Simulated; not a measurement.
# Angle-resolved view of the (100) face of hcp Tl (8-atom slab), part 2 of 3

How far below the vacuum do the levels of the (100) face of hcp Tl (8-atom slab) lie, and where along the normal do they sit?

DFT, PBE, plane-wave PAW, default files, scalar-relativistic (the session's first sound run).

So far, work function, upper face (eV): step 3 (relaxation) 3.56.

## Step 4: Bands by layer

This is the main run. States are solved along the surface zone's path and weighed by where they lie along the normal, since photoemission sees the top layers.

The input, input.yaml:

```yaml
crystal:
  lattice:
    - [3.456, 0.0, 0.0]
    - [0.0, 5.525, 0.0]
    - [0.0, 0.0, 23.9742739168]
  atoms:
    - { symbol: Tl, position: [0.5, 0.75, 0.7378088636] }
    - { symbol: Tl, position: [0.5, 0.25, 0.6613314391] }
    - { symbol: Tl, position: [1.0, 0.75, 0.6082223439] }
    - { symbol: Tl, position: [1.0, 0.25, 0.520806913] }
    - { symbol: Tl, position: [0.5, 0.75, 0.479193087] }
    - { symbol: Tl, position: [0.5, 0.25, 0.3917776561] }
    - { symbol: Tl, position: [1.0, 0.75, 0.3386685609] }
    - { symbol: Tl, position: [1.0, 0.25, 0.2621911364] }
kpoints:
  mp_grid: { grid: [12, 8, 1] }
scf:
  occupations: { method: fermi_dirac, width: 0.05 }
  n_extra_bands: 16
hamiltonian:
  xc: pbe
  pseudopotentials: { kind: paw }
output:
  forces: true
  write_potential: true
  volumetric_format: []
  efg: { contact_densities: true }
  dos:
    projected: true
    de: 0.05
    e_range: [-30, 12]
    method: { smearing: { sigma: 0.15, scheme: gaussian } }
  eigenstates:
    kpoints:
      - [0.5, 0.0, 0.0]
      - [0.46428571, 0.0, 0.0]
      - [0.42857143, 0.0, 0.0]
      - [0.39285714, 0.0, 0.0]
      - [0.35714286, 0.0, 0.0]
      - [0.32142857, 0.0, 0.0]
      # [... 40 more points ...]
      - [0.5, 0.1, 0.0]
      - [0.5, 0.05, 0.0]
    e_range: [-8.0, 4.0]
    unfold:
      supercell_matrix: [[1, 0, 0], [0, 1, 0], [0, 0, 1]]
      layers:
        axis: 3
        edges: [0.095345, 0.365224, 0.396967, 0.603033, 0.634776, 0.904654]
```

Run with:

```
$ dft run input.yaml --threads 4 --pin off --max-ram 12288MiB --backend cpu --events-out ev --progress --plain --runs-dir out
```

Numbers of over 12 decimals in the logs are rounded to 6 here.

The program printed:

```text
[...]
Crystal: 8 atoms, lattice volume = 457.774 Å³
Basis set: ecut = 420 eV, 8961 PW (Γ), exchange–correlation on 48×80×324 points (8 copies of the dense FFT grid, shifted against one another)
Bands: 68, of which v1, the nominal top of the filled ones, is band 52 counted from 1 (51 counted from 0)
Symmetry: 8 space group operations
[...]
k-points: 35 of 96
[...]
SCF iter   1: F=—  HF=-91552.313366 eV  |F-HF|=—  |Δ(HF+E_count)|=         —  Δρ=1.23e-3  dr2=1.48e-1  ethr=1.77e-3  ⟨swp⟩=6.1  Hψ=10032  notcnv=0  defer=58
[...]
SCF iter   7: F=-91552.303176 eV  HF=-91552.303176 eV  |F-HF|=5.12e-9  |Δ(HF+E_count)|=   1.86e-8  Δρ=2.51e-6  dr2=5.41e-8  ethr=9.62e-11  ⟨swp⟩=17.2  Hψ=19998  notcnv=0
SCF 1 converged in 7 iterations: F = -91552.303176 eV  dr2 = 5.41e-8
[...]
SCF converged after 7 iterations
Free energy (F): -91552.303176 eV
[...]
Internal energy: -91552.251645 eV  (E = F + TS)
E sigma→0 (E₀):  -91552.277411 eV
Entropy (-TS):   -0.051531 eV (-6.441 meV/atom)
Fermi energy:    3.457908 eV
[...]
--- Forces (eV/Å), atoms counted from 1 ---
  atom   1  Tl     0.00000000     0.00000000     0.04335634
  atom   2  Tl     0.00000000     0.00000000     0.05120932
  atom   3  Tl     0.00000000     0.00000000    -0.06260498
  atom   4  Tl     0.00000000     0.00000000     0.15712266
  atom   5  Tl     0.00000000     0.00000000    -0.15712266
  atom   6  Tl     0.00000000     0.00000000     0.06260498
  atom   7  Tl     0.00000000     0.00000000    -0.05120932
  atom   8  Tl     0.00000000     0.00000000    -0.04335634
  max |Σ_I F_I| component: 6.94e-18 eV/Å
[...]
atom   1  Tl V_zz =    -9.497653   η = 0.7244   by run symmetry: allowed
            electrostatic potential = -17126.028973 V   contact ρ = 15283812.678174 e/Å³
  atom   2  Tl V_zz =   -11.016263   η = 0.4587   by run symmetry: allowed
            electrostatic potential = -17126.175423 V   contact ρ = 15283748.318580 e/Å³
  atom   3  Tl V_zz =    +3.756373   η = 0.1054   by run symmetry: allowed
            electrostatic potential = -17126.321230 V   contact ρ = 15283740.481488 e/Å³
  atom   4  Tl V_zz =    -0.659593   η = 0.6383   by run symmetry: allowed
            electrostatic potential = -17126.256821 V   contact ρ = 15283747.758000 e/Å³
  atom   5  Tl V_zz =    -0.659593   η = 0.6383   by run symmetry: allowed
            electrostatic potential = -17126.256821 V   contact ρ = 15283747.758000 e/Å³
  atom   6  Tl V_zz =    +3.756373   η = 0.1054   by run symmetry: allowed
            electrostatic potential = -17126.321230 V   contact ρ = 15283740.481488 e/Å³
  atom   7  Tl V_zz =   -11.016263   η = 0.4587   by run symmetry: allowed
            electrostatic potential = -17126.175423 V   contact ρ = 15283748.318580 e/Å³
  atom   8  Tl V_zz =    -9.497653   η = 0.7244   by run symmetry: allowed
            electrostatic potential = -17126.028973 V   contact ρ = 15283812.678174 e/Å³
--- Band table (eV; the first three rows and the last of 35) ---
  k-point 0: bands = [... 48 lower, 1.2281, 1.9612, 2.6049, 2.9286, 3.6946, 4.1063, 4.9550, 5.2496, ... 12 higher]
  k-point 1: bands = [... 48 lower, 1.8996, 2.1323, 2.4108, 3.2946, 3.6164, 3.9158, 4.7110, 5.3441, ... 12 higher]
  k-point 2: bands = [... 48 lower, 1.7753, 2.4666, 3.0911, 3.3227, 3.4706, 4.3158, 5.1412, 5.6634, ... 12 higher]
  k-point 34: bands = [... 48 lower, 1.8169, 1.8169, 1.8774, 1.8774, 2.5845, 2.5845, 3.0704, 3.0704, ... 12 higher]
```

Run time: 37 s. Hardware: 4 threads of Arm Neoverse V2, shared host; peak memory 1.6 GiB.

This step gave:

- free energy: -91552.3032 eV
- energy at zero smearing: -91552.2774 eV
- smearing term TS: 0.05153 eV
- Fermi energy: 3.458 eV
- share of occupied states in no projected shell: 0.0014 of the occupied states in the window
- DOS at the Fermi level: 6.243 states/eV/cell
- work function, upper face: 3.554 eV
- work function, lower face: 3.554 eV

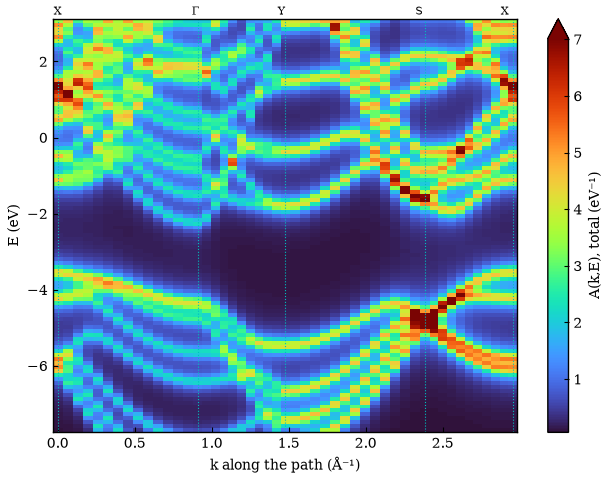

A(k,E), total over k along the path and E. Zero: Fermi level.

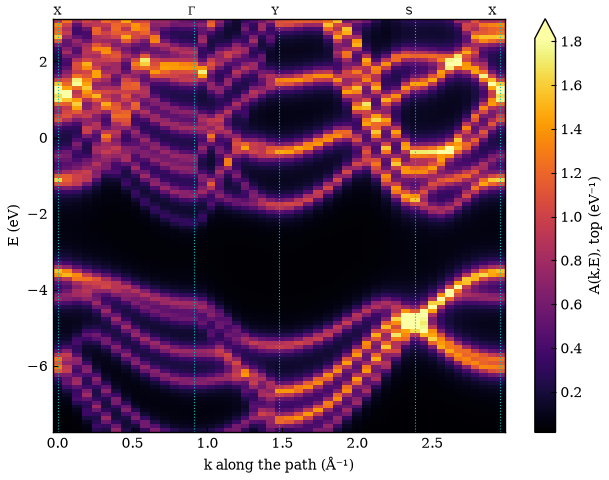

A(k,E), top over k along the path and E. Zero: Fermi level.

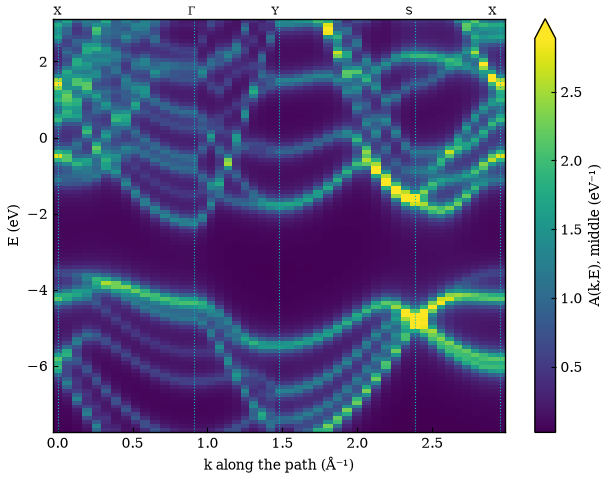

A(k,E), middle over k along the path and E. Zero: Fermi level.

Peaks of A(k,E) at the labelled points: for each region the eleven nearest the zero at most, each over 6 % of that point's highest, and the highest may be left out; weight and spread sum the levels within three half widths or 0.3 eV, so near peaks share levels. Peaks of the spectral function, the first 40 of 105 rows:

```tsv
point	weight on	E (eV)	A (1/eV)	weight near the peak	rms spread of levels (eV)
X	total	-6.06	5.315	4	0.138
X	total	-5.82	5.326	4	0.138
X	total	-4.22	4.549	2	0
X	total	-3.56	4.528	2	0
X	total	-1.1	4.6	2	0
X	total	-0.48	4.713	2	0
X	total	0.48	5.03	2	0
X	total	1	6.145	6	0.183
X	total	1.3	7.61	6	0.183
X	total	2.66	5.213	4	0.16
X	total	2.96	5.156	4	0.16
X	top	-6.06	1.333	0.97	0.138
X	top	-5.82	1.248	0.97	0.138
X	top	-4.22	0.772	0.316	0
X	top	-3.56	1.632	0.745	0
X	top	-1.1	1.612	0.732	0
X	top	-0.48	0.681	0.253	0
X	top	0.48	1.136	0.437	0
X	top	1	1.761	1.563	0.163
X	top	1.26	2.173	1.563	0.163
X	top	2.66	1.578	1.138	0.159
X	top	2.96	1.356	1.138	0.159
X	middle	-6.06	2.01	1.562	0.138
X	middle	-5.82	2.142	1.562	0.138
X	middle	-4.22	2.237	1.025	0
X	middle	-3.56	0.621	0.228	0
X	middle	-1.1	1.111	0.434	0
X	middle	-0.48	2.738	1.226	0
X	middle	0.48	2	0.811	0
X	middle	1	1.919	2.147	0.194
X	middle	1.42	3.184	2.147	0.194
X	middle	2.66	1.649	1.312	0.16
X	middle	2.96	1.773	1.312	0.16
Γ	total	-4.38	4.161	3	0.197
Γ	total	-2.22	2.307	1	0
Γ	total	-1.5	2.434	1	0
Γ	total	-0.84	2.746	2	0.162
Γ	total	-0.54	2.738	2	0.162
Γ	total	0.24	2.611	2	0.206
Γ	total	0.64	2.611	2	0.206
```

The DOS has structure finer than the step of the table below, so its rows give means over 2 eV, whole bins alone (the curve runs from -13.8 to 3.77 eV). Peaks (eV: height): total -11.5: 113; Tl 5d -11.5: 112; Tl 6p 0.0: 5.23, 1.3: 5.09, 2.1: 6.39, 3.6: 5.84; Tl 6s -7.1: 1.65, -5.3: 4.18, -4.2: 4.34, 0.0: 0.951.

Table of DOS by E, zero at the Fermi level; means over each step; values in states/eV/cell:

```tsv
E (eV)	total	Tl 5d	Tl 6p	Tl 6s
-12	38.7	38.4	0.176	0.0968
-10	1.50	1.35	0.0363	0.119
-8	1.78	0.0294	0.661	1.08
-6	3.54	0.0754	0.954	2.50
-4	2.53	0.0347	0.353	2.13
-2	1.53	0.0122	1.38	0.120
0	4.54	0.0409	3.81	0.623
2	5.27	0.0382	4.43	0.617
```

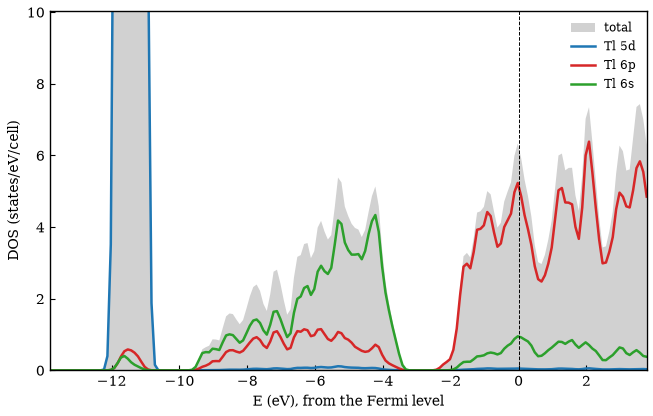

DOS, plotted against E. The peaks of deep states run off the scale.

This run's widths, added to any smearing of the DOS itself: Gaussian 0.45 eV, Lorentzian 0.1 eV plus 0.08 an eV of depth. Intensity against binding energy, zero at the Fermi level; values in % of the maximum within 13 eV:

```tsv
binding energy (eV)	21.2 eV	100 eV	1486.7 eV	9251.7 eV
-1	2.04	0.219	0.238	0.304
0	64.0	0.463	0.874	2.28
1	94.7	0.608	1.18	3.09
2	22.6	0.437	0.591	1.11
3	4.93	0.502	0.614	1.02
4	24.2	0.894	1.70	4.64
5	36.6	1.26	2.31	6.15
6	36.2	1.51	2.33	5.32
7	27.3	1.90	2.44	4.34
8	20.4	2.90	3.31	4.70
9	9.73	5.46	5.74	6.49
10	2.62	15.2	15.6	15.8
11	-	72.9	74.9	75.1
12	-	65.6	63.7	63.6
13	-	13.9	13.5	13.5
```

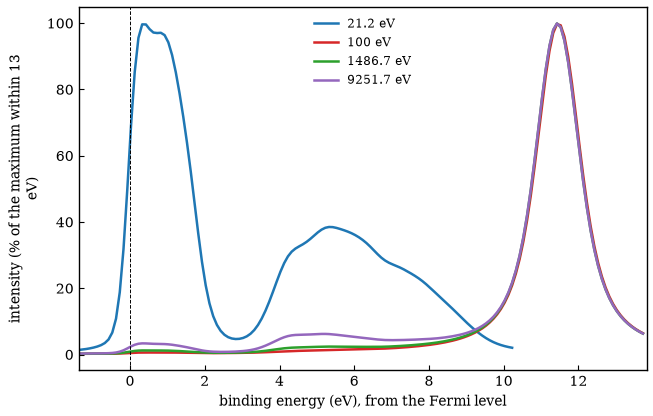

Intensity, plotted against binding energy.

Maxima picked by a test of local sharpness, so broad peaks and shoulders can be missing; peaks within 0.45 eV of a curve's cut are left out. Valence peaks, by row:

```tsv
photon energy (eV)	binding energy (eV)	height (% of the maximum within 13 eV)	main shell	its share (%)
21.2	5.35	38.51	Tl 6p	56.21
21.2	0.35	100	Tl 6p	96.59
100	11.45	100	Tl 5d	99.98
1487	11.45	100	Tl 5d	99.91
9252	11.45	100	Tl 5d	99.66
```

The planar mean, electrostatic potential oscillates, so the rows of the table below give means over windows of 3.26 Å about each position, cut where the curve ends. Its maxima inside the range that stand out by 2 % of the span (Å: eV): 7.3: -1.61, 10.5: 0.147, 13.5: 0.147, 16.7: -1.61. Its minima: 6.4: -5.17, 8.7: -6.84, 12.0: -9.44, 15.2: -6.84, 17.6: -5.17.

From the Fermi level. Table of planar mean, electrostatic potential by z; means over each step:

```tsv
z (Å)	planar mean, electrostatic potential (eV)
1.63	3.55
4.89	0.818
8.15	-4.88
11.41	-4.82
14.67	-4.30
17.93	-1.49
21.19	3.52
```

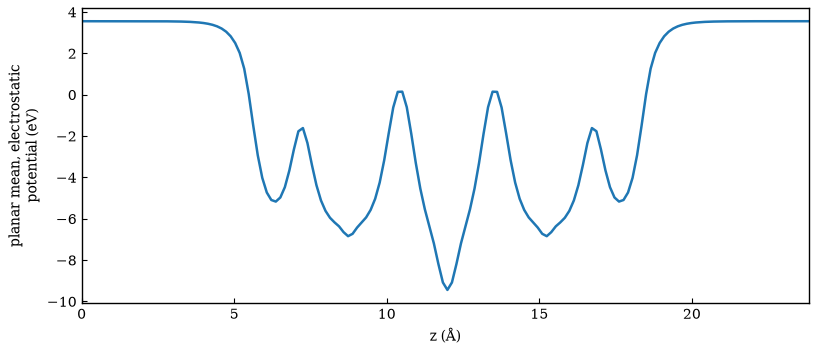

Planar mean, electrostatic potential, plotted against z.

Recipe: projected DOS times atomic cross section and asymmetry factor (linear light, 0° from the polarisation), occupied states only, Fermi edge at 300 K, a Lorentzian width of 0.1 eV growing by 0.08 eV per eV of binding energy, and a resolution of 0.45 eV. Each atom is damped by exp[−depth/(λ cos θ)], θ = 30° from the normal, λ from the universal curve. Curves are cut 10 eV under the photon energy, above any shell that the free atom's threshold puts out of reach, or at the lower edge of the window: 10.3 eV at 21.2 eV, 13.8 eV at 100 eV, 13.8 eV at 1486.7 eV and 13.8 eV at 9251.7 eV. Matrix elements of the solid and inelastic losses aren't modelled, nor non-dipole terms, which matter above 3 keV.

How the area divides among the shells (%):

```tsv
shell	21.2 eV	100 eV	1486.7 eV	9251.7 eV
Tl 6s	20.3	0.6	2.5	8.8
Tl 6p	79.7	0.3	0.9	2.7
Tl 5d	0.0	99.2	96.6	88.4
```

Cross sections used, in Mb an electron:

```tsv
shell	21.2 eV	100 eV	1486.7 eV	9251.7 eV
Tl 6s	0.21	0.013	4.1e-4	1.7e-5
Tl 6p	0.60	0.0094	1.9e-4	6.4e-6
Tl 5d	-	0.28	0.0032	3.7e-5
```

Regions along c: top from 15.2 to 21.7 Å, middle from 9.5 to 14.5 Å.

States with weight above 0.08 nearest the zero at X of the zone, within the window kept, -8.0 to 3.1 eV (levels that the program groups as degenerate share a row):

```tsv
E (eV)	weight, total	weight, top	weight, middle
-4.22	2.00	0.32	1.02
-3.55	2.00	0.74	0.23
-1.11	2.00	0.73	0.43
-0.48	2.00	0.25	1.23
0.48	2.00	0.44	0.81
0.98	2.00	0.58	0.62
1.27	2.00	0.76	0.27
1.43	2.00	0.22	1.26
2.65	2.00	0.63	0.61
2.97	2.00	0.51	0.70
```

States with weight above 0.08 nearest the zero at Γ of the zone, within the window kept, -8.0 to 3.1 eV (levels that the program groups as degenerate share a row):

```tsv
E (eV)	weight, total	weight, top	weight, middle
-2.23	1.00	0.13	0.61
-1.50	1.00	0.32	0.17
-0.85	1.00	0.27	0.39
-0.53	1.00	0.28	0.40
0.24	1.00	0.33	0.23
0.65	1.00	0.26	0.43
1.50	1.00	0.32	0.26
1.79	1.00	0.34	0.22
1.92	1.00	0.31	0.19
2.27	1.00	0.32	0.20
```

States with weight above 0.08 nearest the zero at Y of the zone, within the window kept, -8.0 to 3.1 eV (levels that the program groups as degenerate share a row):

```tsv
E (eV)	weight, total	weight, top	weight, middle
-7.44	2.00	0.61	0.48
-6.66	2.00	0.63	0.57
-5.47	2.00	0.47	0.78
-1.78	2.00	0.48	0.81
-0.36	2.00	0.69	0.44
1.47	2.00	0.64	0.60
3.02	2.00	0.54	0.66
```

States with weight above 0.08 nearest the zero at S of the zone, within the window kept, -8.0 to 3.1 eV (levels that the program groups as degenerate share a row):

```tsv
E (eV)	weight, total	weight, top	weight, middle
-4.99	2.00	0.75	0.45
-4.87	2.00	0.41	0.68
-4.74	2.00	0.24	1.48
-4.72	2.00	0.58	0.40
-1.64	2.00	0.30	1.34
-1.58	2.00	0.46	0.62
-0.87	2.00	0.56	0.42
-0.39	2.00	0.74	0.45
1.39	2.00	0.65	0.35
2.15	2.00	0.52	0.89
```

The largest force component on a free atom is 0.063 eV/Å, so the geometry isn't quite at rest for these settings. At the Fermi level the DOS is 6.24 states/eV a cell, and on the broadened curves Tl 6p holds 82 % of the total there.

[end of part 2 of 3]

[Logs are printed without paths, hosts, clocks, repeated set-up lines and the standing remarks that a program may print on its own settings, such as how far it seeks lower states.]

[Hosts, paths, dates, database ids (printed as entryN), source tags and the programs' standing remarks are cut or masked in the printed files.]

[Maps of the electrostatic potential energy from the program leave out the sawtooth potential of an applied field or a dipole correction, so their vacuum need not be flat; work functions include it.]
